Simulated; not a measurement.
# Single-point calculation of PtSe₂

System: PtSe₂ (P-3m1, 3 atoms in the cell).
Method: DFT PBE, spin-orbit coupling, plane waves, PAW; levels and slopes on a dense k mesh at the converged density.

The structure derives from an entry of the Crystallography Open Database. Figures and captions count atoms from 1; the log counts them from 0 in places.

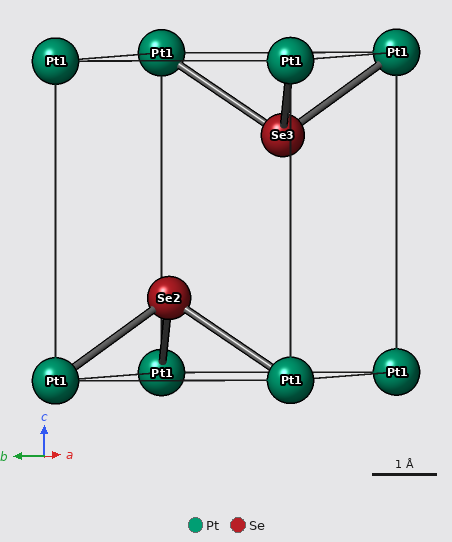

**Figure 1.** The structure (ball-and-stick view of the cell of the calculation, seen at an oblique angle; atoms are numbered from 1 in the order of the input). Near neighbours in the crystal (not all of them lie inside the picture): Pt has 6 Se at 2.49 Å; Se has 3 Pt at 2.49 Å.

Results in brief

```tsv
quantity	value
outcome	converged
space group (tolerance 0.01 Å)	P-3m1 (164)
electrons treated	50
free energy	−23497.1886 eV
Fermi energy	13.422 eV
net moment of the cell	0.00 μB
integrated absolute moment	0.00 μB
pressure	7.36 GPa
largest force (length of the vector)	0.568 eV/Å
hardware	1 thread of Intel Xeon (Granite Rapids), 32 GiB of memory available, shared host
wall time	3.3 min
peak memory	1.5 GiB
```

Remarks

The cell is under a pressure of 7.4 GPa at this level, so it is not at its equilibrium volume.

The input
```yaml
crystal:
  lattice:
    - [3.724, 0.0, 0.0]
    - [-1.862, 3.2250786, 0.0]
    - [0.0, 0.0, 5.062]
  atoms:
    - { symbol: Pt, position: [0.0, 0.0, 0.0] }
    - { symbol: Se, position: [0.33333333, 0.66666667, 0.25] }
    - { symbol: Se, position: [0.66666667, 0.33333333, 0.75] }
basis:
  ecutwfc: 420
kpoints:
  mp_grid: { grid: [12, 12, 8] }
hamiltonian:
  xc: pbe
scf:
  occupations: { method: gaussian, width: 0.05 }
output:
  forces: true
  eigenvalues: true
  eigenstates:
    nscf_kmesh: { grid: [18, 18, 12] }
    top_band: c12
    de_dk: true
    localisation: true
  stress: true
checkpoint:
  write: ck
  compress: false
  write_wavefunctions: false
  write_every: 100000
magnetization:
  noncollinear: true
  spin_orbit: true
```

Launch command:
```bash
dft run input.yaml --threads 1 --pin off --max-ram 3072MiB --backend cpu --events-out ev --progress --plain --runs-dir out
```

What the program printed
```
Engine: dft, x86_64-unknown-linux-gnu
Pseudopotentials: kind: paw_fr
Pseudopotential: Pt, paw_fr, valence charge 18, recommended cutoff 420 eV (normal), Pt.paw#standard-fr
Pseudopotential: Se, paw_fr, valence charge 16, recommended cutoff 420 eV (normal), Se.paw#standard-fr
Functional definition: PBE
  parameter kappa = 0.804
  parameter beta = 0.06672455060314922
  exchange = pbe_x(kappa = kappa, mu = beta*pi^2/3)
  correlation = pbe_c(beta = beta)
non-collinear run that drives no moment, with spin-orbit: no starting moment large enough to seed its density (crystal.atoms[].spin), no starting occupations that ask for one, no magnetisation constraint and no magnetic field, so the semilocal B_xc is pinned to zero
Crystal: 3 atoms, lattice volume = 60.796 Å³
Basis set: ecut = 420 eV, 1205 PW (Γ), exchange–correlation on 50×50×72 points (8 copies of the dense FFT grid, shifted against one another)
Bands: 60, of which v1, the nominal top of the filled ones, is band 50 counted from 1 (49 counted from 0)
Symmetry: 12 space group operations + 12 with time reversal
Magnetic group: BNS 164.86 (UNI 1316), of the structure as read, at distance tolerance 3.9e-5 Å
k-points: 131 of 1152
Projection manifold: j_resolved (fully-relativistic pseudo-atomic orbitals)
Non-local potential: Pt, projectors of the file, l = 0: 3, l = 1: 4, l = 2: 4, l = 3: 2
Non-local potential: Se, projectors of the file, l = 0: 2, l = 1: 4, l = 2: 6, l = 3: 2
PAW form: soft (Blöchl's): semilocal exchange-correlation on the pseudo side does not see the compensation charge
PAW one-centre angular grid: Pt, 590 points (default); XC on 64 Gauss nodes
PAW one-centre angular grid: Se, 590 points (default); XC on 96 Gauss nodes
Initial density: superposition of atomic densities (chi_scale 0.1, normalization cell, long waves kept (reshape's long-wave potential 0.01 eV rms))
Initial wavefunctions: pseudopotential atomic-orbital guess
Functional: x = pbe(κ = 0.804, μ = 0.2195149727645171), c = pbe(β = 0.06672455060314922)
SCF iter   1: F=—  HF=-23497.332998 eV  |F-HF|=—  |Δ(HF+E_count)|=         —  Δρ=5.32e-2  dr2=8.03e-1  dr2_m=0.00e0 (ungated)  ethr=3.10e-3  |M|=0.00e0 ∫|m|=0.00e0 μB  |m|>n=0.0e0 m-floor=0.0e0 τ_xc=0.0e0  β_m=0.30  ⟨swp⟩=6.9  Hψ=17063  notcnv=0  defer=90
preconditioner: auto → Resta (q_TF=auto, 2.641 Å⁻¹)  ε∞=5.8  [insulator: Δε(μ)=0.052 eV  Ē_g=10.180 eV  σ=0.050 eV  W_gap=0.53  n_scr=22 (ndim 8)  ℏωp=22.3 eV  f_vac=0.017  D(μ)=0.49/eV (n_scr^D=0)  ε∞_Penn≈5.8]
spin=Noncollinear: Resta preconditioning applied to the charge; magnetization (m_x, m_y, m_z) channels mix plain (no charge-response kernel on spin).
SCF iter   2: F=—  HF=-23497.243841 eV  |F-HF|=—  |Δ(HF+E_count)|=   8.92e-2  Δρ=3.53e-2  dr2=3.25e-1  dr2_m=0.00e0 (ungated)  ethr=1.61e-3  |M|=0.00e0 ∫|m|=0.00e0 μB  |m|>n=0.0e0 m-floor=0.0e0 τ_xc=0.0e0  β_m=0.52  ⟨swp⟩=2.0  Hψ=4876  notcnv=0  defer=648
preconditioner: auto → Kerker (q_TF=auto, 2.641 Å⁻¹)  [metal: Δε(μ)=0.012 eV  Ē_g=10.214 eV  σ=0.050 eV  W_gap=0.13  n_scr=22 (ndim 8)  ℏωp=22.3 eV  f_vac=0.017  D(μ)=0.67/eV (n_scr^D=2)]
spin=Noncollinear: Kerker preconditioning applied to the charge; magnetization (m_x, m_y, m_z) channels mix plain (no charge-response kernel on spin).
SCF iter   3: F=—  HF=-23497.198426 eV  |F-HF|=—  |Δ(HF+E_count)|=   4.54e-2  Δρ=1.23e-2  dr2=7.09e-2  dr2_m=0.00e0 (ungated)  ethr=6.50e-4  |M|=0.00e0 ∫|m|=0.00e0 μB  |m|>n=0.0e0 m-floor=0.0e0 τ_xc=0.0e0  β_m=0.74  ⟨swp⟩=2.0  Hψ=3966  notcnv=0  defer=694
SCF iter   4: F=—  HF=-23497.188782 eV  |F-HF|=—  |Δ(HF+E_count)|=   9.64e-3  Δρ=1.91e-3  dr2=5.96e-3  dr2_m=0.00e0 (ungated)  ethr=1.42e-4  |M|=0.00e0 ∫|m|=0.00e0 μB  |m|>n=0.0e0 m-floor=0.0e0 τ_xc=0.0e0  β_m=0.76  ⟨swp⟩=2.1  Hψ=4951  notcnv=0  defer=694
SCF iter   5: F=—  HF=-23497.188497 eV  |F-HF|=—  |Δ(HF+E_count)|=   2.85e-4  Δρ=1.13e-3  dr2=1.60e-3  dr2_m=0.00e0 (ungated)  ethr=1.19e-5  |M|=0.00e0 ∫|m|=0.00e0 μB  |m|>n=0.0e0 m-floor=0.0e0 τ_xc=0.0e0  β_m=0.83  ⟨swp⟩=2.0  Hψ=6354  notcnv=0  defer=694
SCF iter   6: F=—  HF=-23497.188593 eV  |F-HF|=—  |Δ(HF+E_count)|=   9.62e-5  Δρ=3.60e-4  dr2=1.07e-4  dr2_m=0.00e0 (ungated)  ethr=3.20e-6  |M|=0.00e0 ∫|m|=0.00e0 μB  |m|>n=0.0e0 m-floor=0.0e0 τ_xc=0.0e0  β_m=0.92  ⟨swp⟩=2.0  Hψ=5015  notcnv=0  defer=694
SCF iter   7: F=—  HF=-23497.188627 eV  |F-HF|=—  |Δ(HF+E_count)|=   3.41e-5  Δρ=8.84e-5  dr2=9.49e-6  dr2_m=0.00e0 (ungated)  ethr=2.14e-7  |M|=0.00e0 ∫|m|=0.00e0 μB  |m|>n=0.0e0 m-floor=0.0e0 τ_xc=0.0e0  β_m=0.96  ⟨swp⟩=2.0  Hψ=5025  notcnv=0  defer=694
SCF iter   8: F=—  HF=-23497.188631 eV  |F-HF|=—  |Δ(HF+E_count)|=   3.83e-6  Δρ=3.66e-5  dr2=1.52e-6  dr2_m=0.00e0 (ungated)  ethr=1.90e-8  |M|=0.00e0 ∫|m|=0.00e0 μB  |m|>n=0.0e0 m-floor=0.0e0 τ_xc=0.0e0  β_m=0.98  ⟨swp⟩=2.0  Hψ=5025  notcnv=0  defer=694
SCF iter   9: F=—  HF=-23497.188634 eV  |F-HF|=—  |Δ(HF+E_count)|=   2.94e-6  Δρ=1.16e-5  dr2=1.17e-7  dr2_m=0.00e0 (ungated)  ethr=3.04e-9  |M|=0.00e0 ∫|m|=0.00e0 μB  |m|>n=0.0e0 m-floor=0.0e0 τ_xc=0.0e0  β_m=0.99  ⟨swp⟩=2.0  Hψ=5118  notcnv=0  defer=694
SCF iter  10: F=—  HF=-23497.188634 eV  |F-HF|=—  |Δ(HF+E_count)|=   9.59e-8  Δρ=3.37e-6  dr2=6.43e-9  dr2_m=0.00e0 (ungated)  ethr=2.33e-10  |M|=0.00e0 ∫|m|=0.00e0 μB  |m|>n=0.0e0 m-floor=0.0e0 τ_xc=0.0e0  β_m=0.99  ⟨swp⟩=2.0  Hψ=5023  notcnv=0  defer=694
SCF iter  11: F=—  HF=-23497.188634 eV  |F-HF|=—  |Δ(HF+E_count)|=   9.26e-9  Δρ=9.35e-7  dr2=4.95e-10  dr2_m=0.00e0 (ungated)  ethr=1.29e-11  |M|=0.00e0 ∫|m|=0.00e0 μB  |m|>n=0.0e0 m-floor=0.0e0 τ_xc=0.0e0  β_m=1.00  ⟨swp⟩=2.0  Hψ=5030  notcnv=0  defer=694
SCF iter  12: F=—  HF=-23497.188634 eV  |F-HF|=—  |Δ(HF+E_count)|=  7.79e-10  Δρ=2.87e-7  dr2=4.71e-11  dr2_m=0.00e0 (ungated)  ethr=1.00e-12  |M|=0.00e0 ∫|m|=0.00e0 μB  |m|>n=0.0e0 m-floor=0.0e0 τ_xc=0.0e0  β_m=1.00  ⟨swp⟩=2.0  Hψ=5160  notcnv=0  defer=694
SCF iter  13: F=-23497.188634 eV  HF=-23497.188634 eV  |F-HF|=7.28e-12  |Δ(HF+E_count)|=  5.09e-11  Δρ=8.14e-8  dr2=4.84e-12  dr2_m=0.00e0 (ungated)  ethr=1.00e-12  |M|=0.00e0 ∫|m|=0.00e0 μB  |m|>n=0.0e0 m-floor=0.0e0 τ_xc=0.0e0  ⟨swp⟩=10.2  Hψ=19136  notcnv=0
SCF 1 converged in 13 iterations: F = -23497.188634 eV  dr2 = 4.84e-12
  greatest PAW one-centre occupation: 1.000 electrons in one spin orbital (limit 2), on the Pt atom at site 0 (counted from 0), in its partial waves of l = 0
```

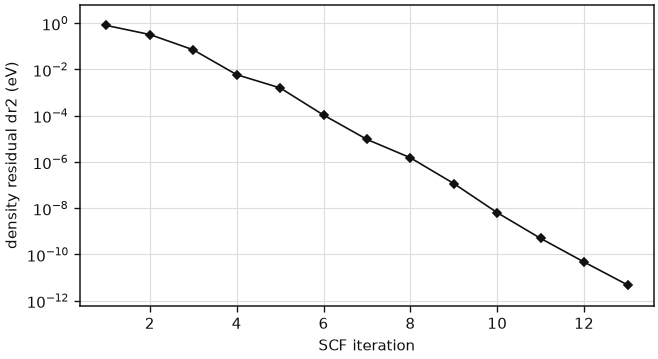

**Figure 2.** Convergence of the self-consistent field: density residual dr2 against the SCF iteration. The residual falls at every step.

```
NSCF: frozen V_eff on 394 k-points
SCF converged after 13 iterations
Magnetization: |M| = 0.0000 μB,  M = (+0.0000, +0.0000, +0.0000) μB
Absolute magnetization: 0.0000 μB (∫|m|)
  site 0: m = (+0.0000, +0.0000, +0.0000) μB, |m| = 0.0000 μB  (R = 1.03 Å)
  site 1: m = (+0.0000, +0.0000, +0.0000) μB, |m| = 0.0000 μB  (R = 1.03 Å)
  site 2: m = (+0.0000, +0.0000, +0.0000) μB, |m| = 0.0000 μB  (R = 1.03 Å)
Free energy (F): -23497.188634 eV
Harris-Foulkes:  -23497.188634 eV  (|F-HF|=7.28e-12)
Internal energy: -23497.187662 eV  (E = F + TS)
E sigma→0 (E₀):  -23497.188148 eV
Entropy (-TS):   -0.000972 eV (-0.324 meV/atom)
Fermi energy:    13.422491 eV
--- Per-component energies (eV) ---
  E_band       = -963.755435
  E_kinetic    = 876.231818
  E_local      = -6785.666760  (includes V_loc(G=0)·N_el)
  E_nonlocal   = -1001.939475
  E_hartree    = 3148.683280
  E_xc         = -471.577307
  E_vxc        = -501.173720  (∫ρ·V_xc dr)
  E_paw        = -13304.982832  (= ΣΔE_a)
  E_vpaw       = 151.427226  (= ΣTr[D̂ρ^β])
  E_aug_tail   = -0.001021  (compensation charges beyond the density's cutoff)
  E_ewald      = -5957.935365
  E_smearing   = -0.000972  (= −TS)
  E_closure    = -0.000000  (closes the sum)
  Σ components = -23497.188634   (vs F -23497.188634, Δ=0.00e0)
--- Forces (eV/Å), atoms counted from 1 ---
  atom   1  Pt     0.00000000     0.00000000     0.00000000
  atom   2  Se     0.00000000    -0.00000000     0.56755069
  atom   3  Se     0.00000000     0.00000000    -0.56755069
  max |Σ_I F_I| component: 1.16e-18 eV/Å
--- Stress (GPa, compression-positive) ---
        7.935194       0.000000       0.000000
       -0.000000       7.935194      -0.000000
       -0.000000      -0.000000       6.201047
  P = ⅓ Tr σ = 7.3571 GPa (73.571 kbar)
--- Band table (eV; the first three rows and the last of 131) ---
  k-point 0: bands = ["-86.0890", "-86.0890", "-51.4344", "-51.4344", "-36.5159", "-36.5159", "-36.4476", "-36.4476", "-35.7350", "-35.7350", "-35.7214", "-35.7214", "-35.7154", "-35.7154", "-35.7069", "-35.7069", "-34.8454", "-34.8454", "-34.8426", "-34.8426", "-34.8301", "-34.8301", "-34.8212", "-34.8212", "-34.8195", "-34.8195", "-34.8179", "-34.8179", "-2.3884", "-2.3884", "0.4374", "0.4374", "6.0800", "6.0800", "6.5658", "6.5658", "6.8906", "6.8906", "9.0830", "9.0830", "9.3753", "9.3753", "10.8533", "10.8533", "11.9325", "11.9325", "12.4879", "12.4879", "13.7710", "13.7710", "14.7541", "14.7541", "14.8625", "14.8625", "16.8807", "16.8807", "17.5436", "17.5436", "20.2016", "20.2016"]
  k-point 1: bands = ["-86.0890", "-86.0890", "-51.4344", "-51.4344", "-36.5159", "-36.5159", "-36.4476", "-36.4476", "-35.7349", "-35.7349", "-35.7214", "-35.7214", "-35.7152", "-35.7152", "-35.7070", "-35.7070", "-34.8454", "-34.8454", "-34.8426", "-34.8426", "-34.8300", "-34.8300", "-34.8214", "-34.8214", "-34.8194", "-34.8194", "-34.8180", "-34.8180", "-2.3301", "-2.3301", "0.2904", "0.2904", "6.2878", "6.2878", "6.5725", "6.5725", "6.9021", "6.9021", "9.0883", "9.0883", "9.3695", "9.3695", "10.8347", "10.8347", "11.8686", "11.8686", "12.4082", "12.4082", "13.3898", "13.3898", "14.8848", "14.8848", "14.9765", "14.9765", "16.9950", "16.9950", "17.9277", "17.9277", "20.1397", "20.1397"]
  k-point 2: bands = ["-86.0890", "-86.0890", "-51.4344", "-51.4344", "-36.5159", "-36.5159", "-36.4476", "-36.4476", "-35.7348", "-35.7348", "-35.7215", "-35.7215", "-35.7150", "-35.7150", "-35.7072", "-35.7072", "-34.8454", "-34.8454", "-34.8426", "-34.8426", "-34.8296", "-34.8296", "-34.8218", "-34.8218", "-34.8193", "-34.8193", "-34.8181", "-34.8181", "-2.1658", "-2.1658", "-0.0691", "-0.0691", "6.5888", "6.5888", "6.7635", "6.7635", "6.9802", "6.9802", "9.1103", "9.1103", "9.3560", "9.3560", "10.7553", "10.7553", "11.7262", "11.7262", "12.2377", "12.2377", "12.6076", "12.6076", "15.1891", "15.1891", "15.2551", "15.2551", "17.3283", "17.3283", "18.6985", "18.6985", "19.9681", "19.9681"]
  k-point 130: bands = ["-86.0888", "-86.0888", "-51.4361", "-51.4361", "-36.5194", "-36.5194", "-36.4519", "-36.4519", "-35.7341", "-35.7341", "-35.7284", "-35.7284", "-35.7128", "-35.7128", "-35.7087", "-35.7087", "-34.8438", "-34.8438", "-34.8431", "-34.8431", "-34.8284", "-34.8284", "-34.8270", "-34.8270", "-34.8178", "-34.8178", "-34.8167", "-34.8167", "-0.3781", "-0.3781", "-0.3190", "-0.3190", "6.7073", "6.7073", "6.8337", "6.8337", "6.9895", "6.9895", "8.4781", "8.4781", "8.7583", "8.7583", "9.1155", "9.1155", "9.6794", "9.6794", "10.7859", "10.7859", "11.0032", "11.0032", "15.3075", "15.3075", "15.3943", "15.3943", "19.8664", "19.8664", "20.3664", "20.3664", "20.7690", "20.7690"]
--- Fermi surface from the table of eigenstates, both spin states counted (twice the sheets' area in a run without spin) ---
  How far the three rows differ hints at the mesh's error and does not bound it.
  reading                E - E_F (eV)   area (Å⁻²)  resistivity times mean free path along x, y, z (Ω·m²), under one mean free path over the surface
  by tetrahedra                0.0190        4.532  7.0358e-15  7.0358e-15  6.2331e-15
  by the states' slopes       -0.0193        7.438  4.2112e-15  4.2112e-15  3.9218e-15
  on every second point        0.0564        2.350  1.4104e-14  1.4104e-14  1.1259e-14
```

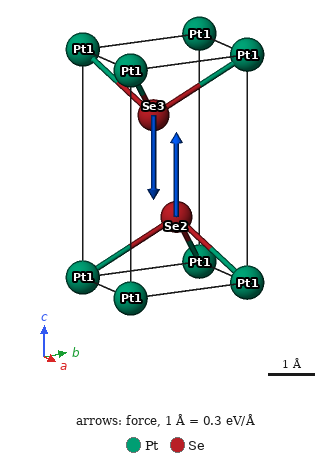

**Figure 3.** Forces on the atoms as blue arrows (ball-and-stick view of the cell of the calculation, seen slightly off an axis; atoms are numbered from 1 in the order of the input). The largest act on Se2, Se3 (0.57 eV/Å). The geometry is not a stationary point of this energy.
